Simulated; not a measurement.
**C: single-point calculation**

C (slab, 18 atoms in the cell), computed with DFT, PBEsol, dispersion d3bj, plane waves, PAW, no spin polarisation.

The structure derives from an entry of the Crystallography Open Database.

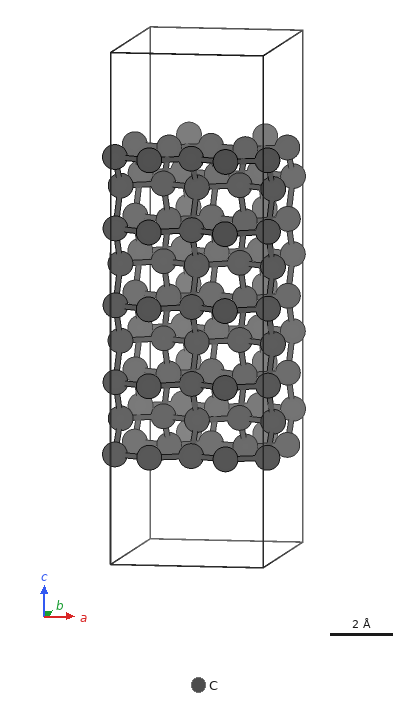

The input geometry (ball-and-stick view of the 2 × 2 repeat of the cell, with the vacuum cut short, seen slightly off an axis). An atom can appear more than once, as a periodic image. Near neighbours in the periodic cell (some may lie outside the picture): C has 3 C at 1.43 to 1.47 Å; C has 4 C at 1.47 to 1.59 Å.

**Input**
```yaml
crystal:
  lattice:
    - [2.5129226041, 0.0, 0.0]
    - [0.0, 3.5538092279, 0.0]
    - [0.0, 0.0, 25.0516904164]
  atoms:
    - { symbol: C, position: [0.5, 0.0294777056, 0.3062515979] }
    - { symbol: C, position: [0.0, 0.2205222944, 0.3062515979] }
    - { symbol: C, position: [0.0, 0.5097431962, 0.3483900283] }
    - { symbol: C, position: [0.5, 0.7402568038, 0.3483900283] }
    - { symbol: C, position: [0.5, 0.0008161369, 0.3997880769] }
    - { symbol: C, position: [0.0, 0.2491838631, 0.3997880769] }
    - { symbol: C, position: [0.0, 0.5004116977, 0.4497705109] }
    - { symbol: C, position: [0.5, 0.7495883023, 0.4497705109] }
    - { symbol: C, position: [0.5, 0.0001835253, 0.5000000011] }
    - { symbol: C, position: [0.0, 0.2498164747, 0.5000000011] }
    - { symbol: C, position: [0.0, 0.5004116976, 0.5502294903] }
    - { symbol: C, position: [0.5, 0.7495883024, 0.5502294903] }
    - { symbol: C, position: [0.5, 0.0008161373, 0.6002119223] }
    - { symbol: C, position: [0.0, 0.2491838627, 0.6002119223] }
    - { symbol: C, position: [0.0, 0.509743198, 0.6516099716] }
    - { symbol: C, position: [0.5, 0.740256802, 0.6516099716] }
    - { symbol: C, position: [0.5, 0.02947771, 0.6937484006] }
    - { symbol: C, position: [0.0, 0.22052229, 0.6937484006] }
basis:
  ecutwfc: 420
kpoints:
  mp_grid: { grid: [11, 8, 1] }
hamiltonian:
  xc: pbesol
  dispersion: d3bj
scf:
  occupations: { method: gaussian, width: 0.05 }
  convergence: { dr2_threshold: 1.0e-06 }
output:
  forces: true
  eigenvalues: true
efield:
  axis: 3
  dipole_correction: true
  ramp_width: 0.04
```

Hardware: 2 threads of AMD EPYC (Zen 5), 32 GiB of memory available, shared host.

Command:
```bash
dft run input.yaml --threads 2 --pin off --max-ram 5120MiB --backend cpu --events-out ev --progress --plain --runs-dir out
```

**Log**
```
Warning: scf.convergence.dr2_threshold = 1e-6 eV is looser than this run's default, which is 1e-7 eV or tighter. The error in the forces grows as the threshold's square root, so leave the key out unless less accurate forces are enough
Engine: dft, x86_64-unknown-linux-gnu
Pseudopotentials: kind: paw
Pseudopotential: C, paw, valence charge 4, recommended cutoff 420 eV (normal), C.paw
Functional definition: PBEsol
  exchange = pbesol_x
  correlation = pbesol_c
Crystal: 18 atoms, lattice volume = 223.723 Å³
Basis set: ecut = 420 eV, 4373 PW (Γ), exchange–correlation on 36×48×360 points (8 copies of the dense FFT grid, shifted against one another)
Bands: 54, of which v1, the nominal top of the filled ones, is band 36 counted from 1 (35 counted from 0)
Symmetry: 4 space group operations
k-points: 30 of 88
Non-local potential: C, projectors of the file, l = 0: 2, l = 1: 2, l = 2: 1
PAW form: soft (Blöchl's): semilocal exchange-correlation on the pseudo side does not see the compensation charge
PAW frozen core: C, regenerated for the run's functional, and the local potential with it (the file was generated under x = pbe(κ = 0.804, μ = 0.2195149727645171), c = pbe(β = 0.06672455060314922))
PAW one-centre angular grid: C, 110 points (default); XC on 64 Gauss nodes
Initial density: superposition of atomic densities (neutral atoms: chi_scale 0, normalization atom), corrected by the library's trained network
Initial wavefunctions: pseudopotential atomic-orbital guess
Functional: x = pbesol(κ = 0.804, μ = 0.12345679012345678), c = pbesol(β = 0.046)
SCF iter   1: F=—  HF=-4435.929908 eV  |F-HF|=—  |Δ(HF+E_count)|=         —  Δρ=1.26e-2  dr2=1.44e0  ethr=1.77e-3  p=0.000 e·Å  D=5.33e-9 V/Å  ΔV_dip=-0.00 eV  dr2_dipole=8.22e-8  V_vac-E_F(+/−)=4.77/4.77 eV  ⟨swp⟩=13.1  Hψ=12220  notcnv=0  defer=177
efield: sawtooth ramp at fractional position 0.9800 (placed from the atoms, in the widest stretch of the axis that holds none; the zero of the levels goes with the place), width 0.0400; the density the first Hamiltonian is built on has a dipole p = 0.000 e·Å; the dipole correction subtracts the counter field D = 5.33e-9 V/Å, which shifts the + side's vacuum level by -0.00 eV against the − side's; the planar-averaged density in the ramp window peaks in size at 2.0e-5 e/Å³
preconditioner: auto → LDOS  [metal: Δε(μ)=0.017 eV  Ē_g=16.000 eV  σ=0.050 eV  W_gap=0.19  n_scr=40 (ndim 8)  ℏωp=21.1 eV  f_vac=0.489  D(μ)=1.93/eV (n_scr^D=8)  β→1.0]
SCF iter   2: F=—  HF=-4435.749678 eV  |F-HF|=—  |Δ(HF+E_count)|=   1.80e-1  Δρ=4.42e-3  dr2=7.08e-2  ethr=1.77e-3  p=0.000 e·Å  D=1.52e-5 V/Å  ΔV_dip=-0.00 eV  dr2_dipole=7.01e-7  V_vac-E_F(+/−)=5.22/5.22 eV  ⟨swp⟩=2.6  Hψ=2257  notcnv=0  defer=340
SCF iter   3: F=—  HF=-4435.741396 eV  |F-HF|=—  |Δ(HF+E_count)|=   8.28e-3  Δρ=2.53e-3  dr2=2.66e-2  ethr=9.83e-5  p=0.000 e·Å  D=1.39e-5 V/Å  ΔV_dip=-0.00 eV  dr2_dipole=6.64e-9  V_vac-E_F(+/−)=5.33/5.33 eV  ⟨swp⟩=3.8  Hψ=3548  notcnv=0  defer=343
SCF iter   4: F=—  HF=-4435.735897 eV  |F-HF|=—  |Δ(HF+E_count)|=   5.50e-3  Δρ=1.12e-3  dr2=6.95e-3  ethr=3.70e-5  p=0.000 e·Å  D=3.47e-6 V/Å  ΔV_dip=-0.00 eV  dr2_dipole=2.06e-9  V_vac-E_F(+/−)=5.35/5.35 eV  ⟨swp⟩=2.4  Hψ=2649  notcnv=0  defer=348
SCF iter   5: F=—  HF=-4435.734208 eV  |F-HF|=—  |Δ(HF+E_count)|=   1.69e-3  Δρ=2.77e-4  dr2=4.17e-4  ethr=9.66e-6  p=0.000 e·Å  D=1.83e-6 V/Å  ΔV_dip=-0.00 eV  dr2_dipole=1.47e-9  V_vac-E_F(+/−)=5.35/5.35 eV  ⟨swp⟩=2.2  Hψ=2437  notcnv=0  defer=346
SCF iter   6: F=—  HF=-4435.734179 eV  |F-HF|=—  |Δ(HF+E_count)|=   2.89e-5  Δρ=6.47e-5  dr2=7.02e-6  ethr=5.79e-7  p=0.000 e·Å  D=1.38e-6 V/Å  ΔV_dip=-0.00 eV  dr2_dipole=3.43e-10  V_vac-E_F(+/−)=5.35/5.35 eV  ⟨swp⟩=2.4  Hψ=2781  notcnv=0  defer=343
iter 7 met the thresholds in force, and the SCF goes on: an eigenvalue changes by 10.12 meV, over its tolerance of 10.00 meV (output.eigenvalues, Limitations)
SCF iter   7: F=-4435.734187 eV  HF=-4435.734185 eV  |F-HF|=1.39e-6  |Δ(HF+E_count)|=   6.44e-6  Δρ=2.29e-5  dr2=8.86e-7  ethr=1.39e-9  p=0.000 e·Å  D=5.48e-7 V/Å  ΔV_dip=-0.00 eV  dr2_dipole=3.62e-11  V_vac-E_F(+/−)=5.35/5.35 eV  ⟨swp⟩=21.9  Hψ=13588  notcnv=0
iter 8 met the thresholds in force, and the SCF goes on: an eigenvalue changes by 11.46 meV, over its tolerance of 10.00 meV (output.eigenvalues, Limitations)
SCF iter   8: F=-4435.734187 eV  HF=-4435.734187 eV  |F-HF|=2.31e-7  |Δ(HF+E_count)|=   1.50e-6  Δρ=7.82e-6  dr2=1.28e-7  ethr=1.23e-9  p=0.000 e·Å  D=1.89e-7 V/Å  ΔV_dip=-0.00 eV  dr2_dipole=2.82e-12  V_vac-E_F(+/−)=5.35/5.35 eV  ⟨swp⟩=9.2  Hψ=8076  notcnv=0
Mixer restart at iter 8: flushing history
SCF iter   9: F=-4435.734187 eV  HF=-4435.734187 eV  |F-HF|=5.59e-7  |Δ(HF+E_count)|=   4.22e-7  Δρ=9.48e-6  dr2=5.90e-7  ethr=1.77e-10  p=-0.000 e·Å  D=-1.95e-6 V/Å  ΔV_dip=0.00 eV  dr2_dipole=1.04e-8  V_vac-E_F(+/−)=5.35/5.35 eV  ⟨swp⟩=9.0  Hψ=7632  notcnv=0
SCF 1 converged in 9 iterations: F = -4435.734187 eV  dr2 = 5.90e-7
  greatest PAW one-centre occupation: 0.663 electrons in one spin orbital (limit 2), on the C atom at site 1 (counted from 0), in its partial waves of l = 0
```

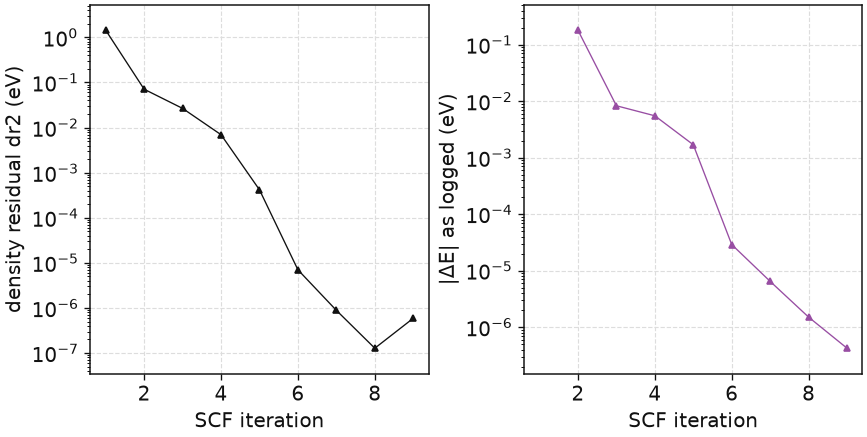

Convergence of the self-consistent field: density residual dr2 and size of the energy change against the SCF iteration. The residual comes down, with one marked jump up, by a factor of about 5, at step 9.

```
SCF converged after 9 iterations
an eigenvalue changed by more than its tolerance at an iteration that met the thresholds in force, so the SCF went on 2 times, its first undamped step at iteration 8: the last check found none over its tolerance
Free energy (F): -4435.734187 eV
Harris-Foulkes:  -4435.734187 eV  (|F-HF|=5.59e-7)
Internal energy: -4435.732640 eV  (E = F + TS)
E sigma→0 (E₀):  -4435.733413 eV
Entropy (-TS):   -0.001547 eV (-0.086 meV/atom)
Fermi energy:    3.394818 eV
Dipole field:    D = 0.000128 V/Å  (p = 0.000158 e·Å, saw-weighted, corrected)
Work function:   Φ+ = 5.3468 eV   Φ− = 5.3500 eV
Levels:          The Fermi level and band energies are counted from a zero that moves with the ramp; work functions are not
--- Per-component energies (eV) ---
  E_band       = -442.024871
  E_kinetic    = 1659.523302
  E_local      = -68768.294060  (includes V_loc(G=0)·N_el)
  E_nonlocal   = 485.362897
  E_hartree    = 33692.875752
  E_xc         = -868.644385
  E_vxc        = -1081.242245  (∫ρ·V_xc dr)
  E_paw        = -1716.810872  (= ΣΔE_a)
  E_vpaw       = -123.001668  (= ΣTr[D̂ρ^β])
  E_aug_tail   = 0.000154  (compensation charges beyond the density's cutoff)
  E_efield     = 0.000000  (sawtooth field / dipole correction)
  E_vefield    = 0.000000  (∫n·V_field dr)
  E_ewald      = 31081.836742
  E_disp       = -1.961979  (pairwise vdW)
  E_core_change = 0.379809  (= ΣΔE_core)
  E_smearing   = -0.001547  (= −TS)
  E_closure    = -0.000000  (closes the sum)
  Σ components = -4435.734187   (vs F -4435.734187, Δ=0.00e0)
--- Forces (eV/Å), atoms counted from 1 ---
  atom   1  C      0.00000000    -0.00579723    -0.03317974
  atom   2  C      0.00000000     0.00579723    -0.03317974
  atom   3  C      0.00000000     0.01779761     0.07119908
  atom   4  C      0.00000000    -0.01779761     0.07119908
  atom   5  C      0.00000000    -0.00183736     0.05133151
  atom   6  C      0.00000000     0.00183736     0.05133151
  atom   7  C      0.00000000    -0.00196936     0.00973545
  atom   8  C      0.00000000     0.00196936     0.00973545
  atom   9  C      0.00000000     0.00244973    -0.00000142
  atom  10  C      0.00000000    -0.00244973    -0.00000142
  atom  11  C      0.00000000    -0.00196581    -0.00973593
  atom  12  C      0.00000000     0.00196581    -0.00973593
  atom  13  C      0.00000000    -0.00182767    -0.05133570
  atom  14  C      0.00000000     0.00182767    -0.05133570
  atom  15  C      0.00000000     0.01783345    -0.07119594
  atom  16  C      0.00000000    -0.01783345    -0.07119594
  atom  17  C      0.00000000    -0.00583588     0.03315120
  atom  18  C      0.00000000     0.00583588     0.03315120
  max |Σ_I F_I| component: 6.30e-5 eV/Å
--- Band table (eV; the first three rows and the last of 30) ---
  k-point 0: bands = ["-18.9161", "-18.3287", "-17.4056", "-15.9813", "-14.0431", "-12.0214", "-10.5493", "-10.2074", "-10.0936", "-10.0738", "-9.5492", "-8.7467", "-7.4352", "-6.5719", "-6.2594", "-5.4582", "-5.2517", "-4.5211", "-3.8656", "-3.6462", "-3.3163", "-3.1221", "-3.0356", "-3.0307", "-1.9902", "-1.4348", "-0.8301", "-0.7395", "0.2895", "0.5692", "1.0495", "1.2426", "1.7467", "2.2884", "2.8278", "3.2522", "5.8797", "6.3364", "7.3558", "7.8943", "8.0834", "8.2757", "8.5000", "8.5698", "8.8021", "8.8953", "9.4612", "9.5728", "9.6077", "9.6814", "10.2724", "10.4566", "10.6643", "10.7028"]
  k-point 1: bands = ["-18.7710", "-18.1853", "-17.2651", "-15.8463", "-13.9265", "-12.0780", "-12.0159", "-11.6251", "-11.2349", "-8.7861", "-8.5699", "-8.1055", "-8.0343", "-6.7880", "-5.5259", "-5.4851", "-4.7105", "-4.2218", "-3.7288", "-3.6986", "-3.5186", "-2.9152", "-2.8076", "-2.6276", "-1.9039", "-1.2934", "-0.8238", "-0.7208", "0.1928", "0.7167", "0.8349", "1.0657", "1.4119", "1.8062", "3.0726", "3.0794", "5.6062", "5.9206", "7.3286", "7.9440", "8.3309", "8.5546", "8.6728", "9.0763", "9.1579", "9.2178", "9.4044", "9.7037", "9.8236", "9.8292", "10.3955", "10.6285", "10.7471", "10.8353"]
  k-point 2: bands = ["-18.3368", "-17.7568", "-16.8463", "-15.4472", "-13.8416", "-13.5698", "-13.2946", "-12.5968", "-12.1987", "-9.5611", "-8.8468", "-7.8853", "-6.9306", "-6.0855", "-5.9869", "-4.2484", "-4.0434", "-3.8117", "-3.3243", "-3.1436", "-2.8639", "-2.6130", "-2.5768", "-1.9119", "-1.6596", "-1.1303", "-0.6950", "-0.3689", "-0.1118", "0.2774", "0.4266", "0.6352", "0.7518", "1.1079", "2.9256", "3.0883", "4.9526", "5.1528", "7.3806", "8.2226", "8.8383", "8.8878", "9.1431", "9.2047", "9.8951", "9.9400", "10.3067", "10.3178", "10.3782", "10.4987", "10.6278", "10.7610", "10.8833", "11.2170"]
  k-point 29: bands = ["-13.3035", "-13.2458", "-12.8394", "-12.6559", "-12.0647", "-11.8307", "-10.7999", "-10.7409", "-10.6462", "-10.5733", "-10.2671", "-10.0239", "-9.7109", "-9.5863", "-9.3187", "-8.6752", "-8.5887", "-8.5000", "-6.0037", "-5.7318", "-5.0745", "-5.0532", "-4.0921", "-3.8134", "-3.5105", "-3.1185", "-2.6569", "-2.1045", "-1.9334", "-1.4925", "-1.2867", "-0.7929", "-0.7858", "-0.6409", "3.3662", "3.4671", "3.9133", "4.0501", "10.5863", "10.6200", "10.6717", "10.7251", "11.3335", "11.5349", "11.5384", "11.5690", "12.4248", "12.4441", "12.4491", "12.5532", "12.5869", "12.8642", "13.0751", "13.4501"]
```

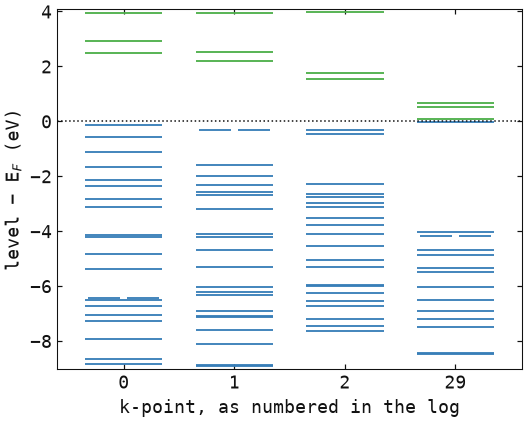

Kohn–Sham levels near the Fermi level (dotted) at the few k-points that the log prints; levels within 0.02 eV of each other stand side by side. The system is metallic on the full mesh.

**Summary**

| quantity | value |
| --- | --- |
| outcome | converged |
| electrons treated | 72 |
| free energy | −4435.7342 eV |
| Fermi energy | 3.395 eV |
| gap on the k-point mesh | none (metallic) |
| largest force (length of the vector) | 0.073 eV/Å |
| wall time | 8.9 s (CPU time 18 s) |
| peak memory | 0.66 GiB |

**Notes**

Settings chosen away from the usual ones: scf.convergence.dr2_threshold set to 1e-06; hamiltonian.dispersion set to d3bj. Warnings of the run: the SCF threshold is loose for the printed forces.
